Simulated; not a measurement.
# Geometry relaxation, with input and output: GaO (part 1 of 2)

The run: geometry relaxation of GaO (8 atoms in the cell). Method and program: DFT PBEsol, scalar-relativistic, plane waves, PAW, no spin polarisation.

The structure was made by swapping elements on the sites of another compound; it need not be a known phase. It belongs to a series of runs on one base structure; here: Zn -> Ga on all its sites, cell and atoms relaxed. Figures and captions count atoms from 1; the log counts them from 0 in places.

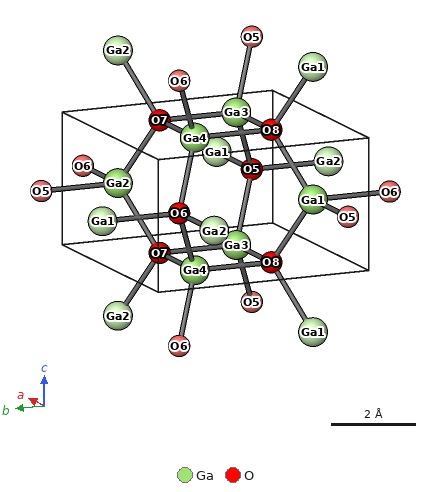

Figure 1. The structure as given in the input (ball-and-stick view of the cell of the calculation, seen at an oblique angle; neighbours outside the cell are drawn fainter; atoms are numbered from 1 in the order of the input).

**The input**
```yaml
crystal:
  lattice:
    - [5.5134901101, 0.0, 0.0]
    - [0.0, 5.5134901101, 0.0]
    - [0.0, 0.0, 3.2424998536]
  atoms:
    - { symbol: Ga, position: [0.1820766771, 0.1820766771, 0.5] }
    - { symbol: Ga, position: [0.8179233229, 0.8179233229, 0.5] }
    - { symbol: Ga, position: [0.6820766771, 0.3179233229, 0.0] }
    - { symbol: Ga, position: [0.3179233229, 0.6820766771, 0.0] }
    - { symbol: O, position: [0.8179728436, 0.1820271564, 0.5] }
    - { symbol: O, position: [0.1820271564, 0.8179728436, 0.5] }
    - { symbol: O, position: [0.6820271564, 0.6820271564, 0.0] }
    - { symbol: O, position: [0.3179728436, 0.3179728436, 0.0] }
basis:
  ecutwfc: 420
kpoints:
  mp_grid: { grid: [4, 4, 6] }
hamiltonian:
  xc: pbesol
scf:
  occupations: { method: gaussian, width: 0.1 }
output:
  forces: true
  stress: true
  eigenvalues: true
relax:
  adjacent_minimum: "off"
  f_tol: 0.05
  max_steps: 60
  cell: { stress_tol: 0.5 }
```

Hardware: 2 threads of Intel Xeon (Granite Rapids), 32 GiB of memory available, shared host.

Launched with:
```bash
dft run input.yaml --threads 2 --pin off --max-ram 5120MiB --backend cpu --events-out ev --progress --plain --runs-dir out
```

**Log**
```
Engine: dft, x86_64-unknown-linux-gnu
Pseudopotentials: kind: paw
Pseudopotential: Ga, paw, valence charge 13, recommended cutoff 420 eV (normal), Ga.paw
Pseudopotential: O, paw, valence charge 6, recommended cutoff 420 eV (normal), O.paw
Functional definition: PBEsol
  exchange = pbesol_x
  correlation = pbesol_c
Crystal: 8 atoms, lattice volume = 98.567 Å³
Basis set: ecut = 420 eV, 1919 PW (Γ), exchange–correlation on 80×80×48 points (8 copies of the dense FFT grid, shifted against one another)
Bands: 46, of which v1, the nominal top of the filled ones, is band 38 counted from 1 (37 counted from 0)
Symmetry: 16 space group operations
Space group: P42/mnm (ITA 136), of the structure as read, at distance tolerance 4.6e-5 Å
k-points: 24 of 96
Non-local potential: Ga, projectors of the file, l = 0: 2, l = 1: 2, l = 2: 3, l = 3: 1
Non-local potential: O, projectors of the file, l = 0: 2, l = 1: 2, l = 2: 1
PAW form: soft (Blöchl's): semilocal exchange-correlation on the pseudo side does not see the compensation charge
PAW frozen core: Ga, regenerated for the run's functional, and the local potential with it (the file was generated under x = pbe(κ = 0.804, μ = 0.2195149727645171), c = pbe(β = 0.06672455060314922))
PAW frozen core: O, regenerated for the run's functional, and the local potential with it (the file was generated under x = pbe(κ = 0.804, μ = 0.2195149727645171), c = pbe(β = 0.06672455060314922))
PAW one-centre angular grid: Ga, 590 points (default); XC on 64 Gauss nodes
PAW one-centre angular grid: O, 110 points (default); XC on 64 Gauss nodes
Initial density: superposition of atomic densities (neutral atoms: chi_scale 0, normalization atom), corrected by the library's trained network
Initial wavefunctions: pseudopotential atomic-orbital guess
Functional: x = pbesol(κ = 0.804, μ = 0.12345679012345678), c = pbesol(β = 0.046)
SCF iter   1: F=—  HF=-17213.434236 eV  |F-HF|=—  |Δ(HF+E_count)|=         —  Δρ=1.77e-2  dr2=2.54e-1  ethr=1.77e-3  ⟨swp⟩=5.5  Hψ=3800  notcnv=0  defer=1
preconditioner: auto → Kerker (q_TF=auto, 2.613 Å⁻¹)  [metal: Δε(μ)=0.028 eV  Ē_g=16.287 eV  σ=0.100 eV  W_gap=0.16  n_scr=38 (ndim 8)  ℏωp=32.6 eV  f_vac=0.000  D(μ)=3.78/eV (n_scr^D=38)]
SCF iter   2: F=—  HF=-17213.380201 eV  |F-HF|=—  |Δ(HF+E_count)|=   5.40e-2  Δρ=6.86e-3  dr2=4.56e-2  ethr=3.34e-4  ⟨swp⟩=2.0  Hψ=1417  notcnv=0  defer=51
SCF iter   3: F=—  HF=-17213.370536 eV  |F-HF|=—  |Δ(HF+E_count)|=   9.66e-3  Δρ=1.44e-3  dr2=1.11e-3  ethr=5.99e-5  ⟨swp⟩=2.0  Hψ=1516  notcnv=0  defer=51
SCF iter   4: F=—  HF=-17213.370404 eV  |F-HF|=—  |Δ(HF+E_count)|=   1.33e-4  Δρ=6.16e-4  dr2=3.24e-4  ethr=1.46e-6  ⟨swp⟩=2.2  Hψ=1783  notcnv=0  defer=51
SCF iter   5: F=—  HF=-17213.370282 eV  |F-HF|=—  |Δ(HF+E_count)|=   1.21e-4  Δρ=1.64e-4  dr2=2.41e-5  ethr=4.26e-7  ⟨swp⟩=2.0  Hψ=1848  notcnv=0  defer=51
SCF iter   6: F=—  HF=-17213.370313 eV  |F-HF|=—  |Δ(HF+E_count)|=   3.02e-5  Δρ=7.85e-5  dr2=4.54e-6  ethr=3.18e-8  ⟨swp⟩=2.0  Hψ=1960  notcnv=0  defer=51
SCF iter   7: F=—  HF=-17213.370312 eV  |F-HF|=—  |Δ(HF+E_count)|=   7.25e-7  Δρ=1.07e-5  dr2=1.98e-7  ethr=5.97e-9  ⟨swp⟩=2.0  Hψ=1453  notcnv=0  defer=51
SCF iter   8: F=-17213.370312 eV  HF=-17213.370312 eV  |F-HF|=5.42e-10  |Δ(HF+E_count)|=   1.69e-8  Δρ=2.51e-6  dr2=8.25e-9  ethr=1.32e-10  ⟨swp⟩=8.2  Hψ=4434  notcnv=0
SCF 1 converged in 8 iterations: F = -17213.370312 eV  dr2 = 8.25e-9
  greatest PAW one-centre occupation: 0.996 electrons in one spin orbital (limit 2), on the Ga atom at site 1 (counted from 0), in its partial waves of l = 2
relax step   1: F+E_penalty+E_count = -17213.37031188 eV  Δ(F+E_penalty+E_count) = +0.000e0 eV  max|allowed force component| = 1.708e-1 eV/Å  Δτ_max = 0.0000 Å  P = +18.898 GPa  Ω = 98.567 Å³  (8 SCF iters, dr2 threshold 1.00e-7 eV, accepted)
Crystal: 8 atoms, lattice volume = 105.533 Å³
Basis set: ecut = 420 eV, 2071 PW (Γ), exchange–correlation on 80×80×48 points (8 copies of the dense FFT grid, shifted against one another)
Initial density: handed on by an earlier stage of this run
Initial wavefunctions: those handed on with the density
iter 1 solved again at ethr=7.15e-5 eV; its pass at ethr=3.10e-3 eV (dr2=5.44e-2 eV) is discarded
SCF iter   1: F=—  HF=-17213.958043 eV  |F-HF|=—  |Δ(HF+E_count)|=         —  Δρ=9.56e-3  dr2=5.36e-2  ethr=7.15e-5  ⟨swp⟩=1.5  Hψ=5753  notcnv=0
preconditioner: auto → Kerker (q_TF=auto, 2.583 Å⁻¹)  [metal: Δε(μ)=0.051 eV  Ē_g=15.829 eV  σ=0.100 eV  W_gap=0.28  n_scr=38 (ndim 8)  ℏωp=31.5 eV  f_vac=0.000  D(μ)=3.37/eV (n_scr^D=22)]
SCF iter   2: F=—  HF=-17213.945929 eV  |F-HF|=—  |Δ(HF+E_count)|=   1.21e-2  Δρ=4.05e-3  dr2=9.49e-3  ethr=7.05e-5  ⟨swp⟩=2.4  Hψ=2021  notcnv=0
SCF iter   3: F=—  HF=-17213.943900 eV  |F-HF|=—  |Δ(HF+E_count)|=   2.03e-3  Δρ=8.76e-4  dr2=4.07e-4  ethr=1.25e-5  ⟨swp⟩=2.5  Hψ=1961  notcnv=0
SCF iter   4: F=—  HF=-17213.943751 eV  |F-HF|=—  |Δ(HF+E_count)|=   1.48e-4  Δρ=3.14e-4  dr2=4.97e-5  ethr=5.35e-7  ⟨swp⟩=2.1  Hψ=1971  notcnv=0
SCF iter   5: F=—  HF=-17213.943786 eV  |F-HF|=—  |Δ(HF+E_count)|=   3.48e-5  Δρ=8.83e-5  dr2=5.72e-6  ethr=6.54e-8  ⟨swp⟩=2.0  Hψ=1932  notcnv=0
SCF iter   6: F=-17213.943788 eV  HF=-17213.943788 eV  |F-HF|=1.82e-8  |Δ(HF+E_count)|=   1.76e-6  Δρ=1.82e-5  dr2=3.90e-7  ethr=1.05e-9  ⟨swp⟩=6.6  Hψ=4834  notcnv=0
SCF 2 converged in 6 iterations: F = -17213.943788 eV  dr2 = 3.90e-7
relax step   2: F+E_penalty+E_count = -17213.94378794 eV  Δ(F+E_penalty+E_count) = -5.735e-1 eV  max|allowed force component| = 1.132e-1 eV/Å  Δτ_max = 0.0295 Å  P = +8.063 GPa  Ω = 105.533 Å³  energy of the carried Pulay correction = -2.416e-2 eV  (6 SCF iters, dr2 threshold 8.00e-7 eV, accepted)
Crystal: 8 atoms, lattice volume = 111.358 Å³
Basis set: ecut = 420 eV, 2199 PW (Γ), exchange–correlation on 80×80×48 points (8 copies of the dense FFT grid, shifted against one another)
iter 1 solved again at ethr=3.48e-5 eV; its pass at ethr=3.10e-3 eV (dr2=2.65e-2 eV) is discarded
SCF iter   1: F=—  HF=-17214.098950 eV  |F-HF|=—  |Δ(HF+E_count)|=         —  Δρ=6.19e-3  dr2=2.59e-2  ethr=3.48e-5  ⟨swp⟩=1.3  Hψ=5778  notcnv=0
preconditioner: auto → Kerker (q_TF=auto, 2.560 Å⁻¹)  [metal: Δε(μ)=0.043 eV  Ē_g=15.524 eV  σ=0.100 eV  W_gap=0.24  n_scr=38 (ndim 8)  ℏωp=30.7 eV  f_vac=0.003  D(μ)=3.59/eV (n_scr^D=22)]
SCF iter   2: F=—  HF=-17214.093230 eV  |F-HF|=—  |Δ(HF+E_count)|=   5.72e-3  Δρ=2.40e-3  dr2=4.11e-3  ethr=3.41e-5  ⟨swp⟩=2.8  Hψ=2090  notcnv=0
SCF iter   3: F=—  HF=-17214.092340 eV  |F-HF|=—  |Δ(HF+E_count)|=   8.90e-4  Δρ=6.18e-4  dr2=2.66e-4  ethr=5.41e-6  ⟨swp⟩=3.0  Hψ=2111  notcnv=0
SCF iter   4: F=—  HF=-17214.092134 eV  |F-HF|=—  |Δ(HF+E_count)|=   2.05e-4  Δρ=2.43e-4  dr2=5.02e-5  ethr=3.49e-7  ⟨swp⟩=2.1  Hψ=1688  notcnv=0
SCF iter   5: F=—  HF=-17214.092138 eV  |F-HF|=—  |Δ(HF+E_count)|=   3.45e-6  Δρ=6.39e-5  dr2=5.65e-6  ethr=6.61e-8  ⟨swp⟩=2.0  Hψ=1946  notcnv=0
SCF iter   6: F=-17214.092138 eV  HF=-17214.092138 eV  |F-HF|=3.26e-8  |Δ(HF+E_count)|=   1.68e-8  Δρ=1.67e-5  dr2=5.90e-7  ethr=1.05e-9  ⟨swp⟩=7.1  Hψ=4970  notcnv=0
SCF 3 converged in 6 iterations: F = -17214.092138 eV  dr2 = 5.90e-7
relax step   3: F+E_penalty+E_count = -17214.09213767 eV  Δ(F+E_penalty+E_count) = -1.483e-1 eV  max|allowed force component| = 6.862e-2 eV/Å  Δτ_max = 0.0139 Å  P = +0.977 GPa  Ω = 111.358 Å³  energy of the carried Pulay correction = -4.313e-2 eV  (6 SCF iters, dr2 threshold 8.00e-7 eV, accepted)
Crystal: 8 atoms, lattice volume = 112.285 Å³
iter 1 solved again at ethr=4.19e-6 eV; its pass at ethr=3.10e-3 eV (dr2=3.19e-3 eV) is discarded
SCF iter   1: F=—  HF=-17214.098678 eV  |F-HF|=—  |Δ(HF+E_count)|=         —  Δρ=2.65e-3  dr2=3.08e-3  ethr=4.19e-6  ⟨swp⟩=2.0  Hψ=5721  notcnv=0
preconditioner: auto → Kerker (q_TF=auto, 2.556 Å⁻¹)  [metal: Δε(μ)=0.036 eV  Ē_g=15.532 eV  σ=0.100 eV  W_gap=0.20  n_scr=38 (ndim 8)  ℏωp=30.5 eV  f_vac=0.007  D(μ)=3.68/eV (n_scr^D=30)]
SCF iter   2: F=—  HF=-17214.098014 eV  |F-HF|=—  |Δ(HF+E_count)|=   6.64e-4  Δρ=1.31e-3  dr2=7.58e-4  ethr=4.06e-6  ⟨swp⟩=2.0  Hψ=1917  notcnv=0
SCF iter   3: F=—  HF=-17214.097814 eV  |F-HF|=—  |Δ(HF+E_count)|=   2.01e-4  Δρ=1.74e-4  dr2=4.39e-5  ethr=9.98e-7  ⟨swp⟩=2.0  Hψ=1909  notcnv=0
SCF iter   4: F=—  HF=-17214.097823 eV  |F-HF|=—  |Δ(HF+E_count)|=   9.51e-6  Δρ=8.52e-5  dr2=1.40e-5  ethr=5.77e-8  ⟨swp⟩=2.2  Hψ=1923  notcnv=0
SCF iter   5: F=—  HF=-17214.097820 eV  |F-HF|=—  |Δ(HF+E_count)|=   3.38e-6  Δρ=4.21e-5  dr2=4.18e-6  ethr=1.84e-8  ⟨swp⟩=2.2  Hψ=2070  notcnv=0
SCF iter   6: F=—  HF=-17214.097819 eV  |F-HF|=—  |Δ(HF+E_count)|=   9.22e-7  Δρ=1.68e-5  dr2=8.32e-7  ethr=5.50e-9  ⟨swp⟩=2.1  Hψ=1965  notcnv=0
SCF iter   7: F=-17214.097819 eV  HF=-17214.097819 eV  |F-HF|=1.22e-8  |Δ(HF+E_count)|=   1.19e-7  Δρ=4.40e-6  dr2=4.24e-8  ethr=1.05e-9  ⟨swp⟩=5.0  Hψ=4459  notcnv=0
SCF 4 converged in 7 iterations: F = -17214.097819 eV  dr2 = 4.24e-8
relax step   4: F+E_penalty+E_count = -17214.09781874 eV  Δ(F+E_penalty+E_count) = -5.681e-3 eV  max|allowed force component| = 7.384e-3 eV/Å  Δτ_max = 0.0118 Å  P = +0.000 GPa  Ω = 112.285 Å³  energy of the carried Pulay correction = -4.605e-2 eV  (7 SCF iters, dr2 threshold 8.00e-7 eV, accepted)
Initial wavefunctions: pseudopotential atomic-orbital guess (no wavefunctions were taken with the density)
iter 1 solved again at ethr=9.88e-7 eV; its pass at ethr=3.10e-3 eV (dr2=7.51e-4 eV) is discarded
SCF iter   1: F=—  HF=-17214.179762 eV  |F-HF|=—  |Δ(HF+E_count)|=         —  Δρ=2.03e-3  dr2=5.20e-4  ethr=9.88e-7  ⟨swp⟩=2.8  Hψ=5916  notcnv=0
preconditioner: auto → LDOS  [metal: Δε(μ)=0.042 eV  Ē_g=15.537 eV  σ=0.100 eV  W_gap=0.23  n_scr=38 (ndim 8)  ℏωp=30.5 eV  f_vac=0.011  D(μ)=3.61/eV (n_scr^D=30)  β→1.0]
SCF iter   2: F=—  HF=-17214.187826 eV  |F-HF|=—  |Δ(HF+E_count)|=   8.06e-3  Δρ=4.42e-4  dr2=1.20e-4  ethr=6.84e-7  ⟨swp⟩=2.0  Hψ=2026  notcnv=0
preconditioner: auto → Kerker (q_TF=auto, 2.556 Å⁻¹)  [metal: Δε(μ)=0.039 eV  Ē_g=15.536 eV  σ=0.100 eV  W_gap=0.21  n_scr=38 (ndim 8)  ℏωp=30.5 eV  f_vac=0.010  D(μ)=3.61/eV (n_scr^D=30)  β→0.5]
SCF iter   3: F=—  HF=-17214.187753 eV  |F-HF|=—  |Δ(HF+E_count)|=   7.30e-5  Δρ=1.56e-4  dr2=4.15e-6  ethr=1.59e-7  ⟨swp⟩=2.0  Hψ=2022  notcnv=0
SCF iter   4: F=—  HF=-17214.187700 eV  |F-HF|=—  |Δ(HF+E_count)|=   5.25e-5  Δρ=3.43e-5  dr2=6.61e-7  ethr=5.46e-9  ⟨swp⟩=2.0  Hψ=1991  notcnv=0
SCF iter   5: F=—  HF=-17214.187701 eV  |F-HF|=—  |Δ(HF+E_count)|=   5.34e-7  Δρ=1.20e-5  dr2=2.24e-7  ethr=8.70e-10  ⟨swp⟩=2.1  Hψ=1702  notcnv=0
SCF iter   6: F=—  HF=-17214.187701 eV  |F-HF|=—  |Δ(HF+E_count)|=   1.13e-7  Δρ=4.38e-6  dr2=2.41e-8  ethr=2.95e-10  ⟨swp⟩=2.0  Hψ=1924  notcnv=0
SCF iter   7: F=-17214.187701 eV  HF=-17214.187701 eV  |F-HF|=3.09e-10  |Δ(HF+E_count)|=   1.05e-8  Δρ=1.14e-6  dr2=1.33e-9  ethr=1.05e-11  ⟨swp⟩=4.0  Hψ=3784  notcnv=0
SCF 5 converged in 7 iterations: F = -17214.187701 eV  dr2 = 1.33e-9
  greatest PAW one-centre occupation: 0.996 electrons in one spin orbital (limit 2), on the Ga atom at site 3 (counted from 0), in its partial waves of l = 2
relax step   5: F+E_penalty+E_count = -17214.18770084 eV  Δ(F+E_penalty+E_count) = -8.988e-2 eV  max|allowed force component| = 9.207e-3 eV/Å  Δτ_max = 0.0000 Å  P = +1.133 GPa  Ω = 112.285 Å³  stress off target by 1.46e0 GPa  SCF on the basis re-selected at this cell (its energy is not comparable with the rows above)  (7 SCF iters)
basis re-selected at this cell: Δ(F+E_penalty+E_count) = -8.988e-2 eV, ΔP = +1.132 GPa vs the last step (what re-selecting the basis moved, of the pressure what is left beyond the Pulay correction that the steps carried, after the strain that the cell walked since its last selection, with what the two solves' SCF thresholds leave and, on support functions, any second-order correction that the steps lacked; it is no measure of the basis error at this ecutwfc). This SCF's stress stands 1.46e0 GPa from its target on what of the cell is left free (relax.cell.stress_tol is 5.00e-1 GPa) and its largest allowed force component is 9.21e-3 eV/Å (relax.f_tol is 5.00e-2 eV/Å): not within both, so this SCF does not close the relaxation
Crystal: 8 atoms, lattice volume = 113.346 Å³
iter 1 solved again at ethr=2.80e-6 eV; its pass at ethr=3.10e-3 eV (dr2=2.13e-3 eV) is discarded
SCF iter   1: F=—  HF=-17214.190260 eV  |F-HF|=—  |Δ(HF+E_count)|=         —  Δρ=1.74e-3  dr2=2.06e-3  ethr=2.80e-6  ⟨swp⟩=1.2  Hψ=4762  notcnv=0
preconditioner: auto → LDOS  [metal: Δε(μ)=0.039 eV  Ē_g=15.470 eV  σ=0.100 eV  W_gap=0.22  n_scr=38 (ndim 8)  ℏωp=30.4 eV  f_vac=0.010  D(μ)=3.44/eV (n_scr^D=22)  β→1.0]
SCF iter   2: F=—  HF=-17214.189908 eV  |F-HF|=—  |Δ(HF+E_count)|=   3.51e-4  Δρ=7.62e-4  dr2=6.32e-4  ethr=2.71e-6  ⟨swp⟩=2.0  Hψ=1936  notcnv=0
SCF iter   3: F=—  HF=-17214.189534 eV  |F-HF|=—  |Δ(HF+E_count)|=   3.74e-4  Δρ=2.30e-4  dr2=3.79e-5  ethr=8.31e-7  ⟨swp⟩=2.0  Hψ=1928  notcnv=0
SCF iter   4: F=—  HF=-17214.189515 eV  |F-HF|=—  |Δ(HF+E_count)|=   1.89e-5  Δρ=8.41e-5  dr2=9.70e-6  ethr=4.99e-8  ⟨swp⟩=2.1  Hψ=1976  notcnv=0
SCF iter   5: F=—  HF=-17214.189511 eV  |F-HF|=—  |Δ(HF+E_count)|=   3.96e-6  Δρ=3.39e-5  dr2=1.20e-6  ethr=1.28e-8  ⟨swp⟩=2.0  Hψ=1908  notcnv=0
SCF iter   6: F=-17214.189511 eV  HF=-17214.189511 eV  |F-HF|=3.64e-8  |Δ(HF+E_count)|=   2.59e-7  Δρ=7.15e-6  dr2=5.44e-8  ethr=1.05e-9  ⟨swp⟩=4.0  Hψ=3484  notcnv=0
SCF 6 converged in 6 iterations: F = -17214.189511 eV  dr2 = 5.44e-8
relax step   6: F+E_penalty+E_count = -17214.18951108 eV  Δ(F+E_penalty+E_count) = -1.810e-3 eV  max|allowed force component| = 1.089e-2 eV/Å  Δτ_max = 0.0059 Å  P = +0.020 GPa  Ω = 113.346 Å³  energy of the carried Pulay correction = -3.317e-3 eV  (6 SCF iters, dr2 threshold 8.00e-7 eV, accepted)
iter 1 solved again at ethr=7.90e-8 eV; its pass at ethr=3.10e-3 eV (dr2=6.00e-5 eV) is discarded
SCF iter   1: F=—  HF=-17214.192799 eV  |F-HF|=—  |Δ(HF+E_count)|=         —  Δρ=1.97e-4  dr2=1.80e-6  ethr=7.90e-8  ⟨swp⟩=3.0  Hψ=6396  notcnv=0
preconditioner: auto → LDOS  [metal: Δε(μ)=0.035 eV  Ē_g=15.479 eV  σ=0.100 eV  W_gap=0.20  n_scr=38 (ndim 8)  ℏωp=30.4 eV  f_vac=0.011  D(μ)=3.49/eV (n_scr^D=22)  β→1.0]
SCF iter   2: F=—  HF=-17214.192877 eV  |F-HF|=—  |Δ(HF+E_count)|=   7.75e-5  Δρ=2.25e-5  dr2=3.41e-7  ethr=2.36e-9  ⟨swp⟩=2.0  Hψ=2022  notcnv=0
SCF iter   3: F=—  HF=-17214.192877 eV  |F-HF|=—  |Δ(HF+E_count)|=   9.75e-8  Δρ=6.74e-6  dr2=2.32e-8  ethr=4.49e-10  ⟨swp⟩=2.0  Hψ=1962  notcnv=0
SCF iter   4: F=—  HF=-17214.192877 eV  |F-HF|=—  |Δ(HF+E_count)|=   5.28e-9  Δρ=2.90e-6  dr2=7.57e-9  ethr=1.05e-11  ⟨swp⟩=4.7  Hψ=4135  notcnv=0
SCF iter   5: F=-17214.192877 eV  HF=-17214.192877 eV  |F-HF|=3.10e-9  |Δ(HF+E_count)|=   4.36e-9  Δρ=1.44e-6  dr2=2.08e-9  ethr=9.96e-12  ⟨swp⟩=4.0  Hψ=3633  notcnv=0
SCF 7 converged in 5 iterations: F = -17214.192877 eV  dr2 = 2.08e-9
relax step   7: F+E_penalty+E_count = -17214.19287651 eV  Δ(F+E_penalty+E_count) = -3.365e-3 eV  max|allowed force component| = 1.085e-2 eV/Å  Δτ_max = 0.0000 Å  P = +0.032 GPa  Ω = 113.346 Å³  stress off target by 1.88e-1 GPa  SCF on the basis re-selected at this cell (its energy is not comparable with the rows above)  (5 SCF iters)
```

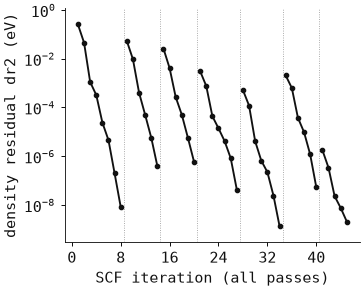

Figure 2. Convergence of the self-consistent field: density residual dr2 against the SCF iteration. The dotted lines part the SCF passes of the relaxation: geometry steps, rejected trials and re-solves on a re-selected basis. The 7 passes take 5 to 8 iterations each, 45 in all.

Timing: the PBEsol cell relaxation behind this (8 atoms in its input) needed 14 s of wall time on 2 threads of Intel Xeon 6975P-C (Granite Rapids). The machine was shared with other jobs. The program was a development build.
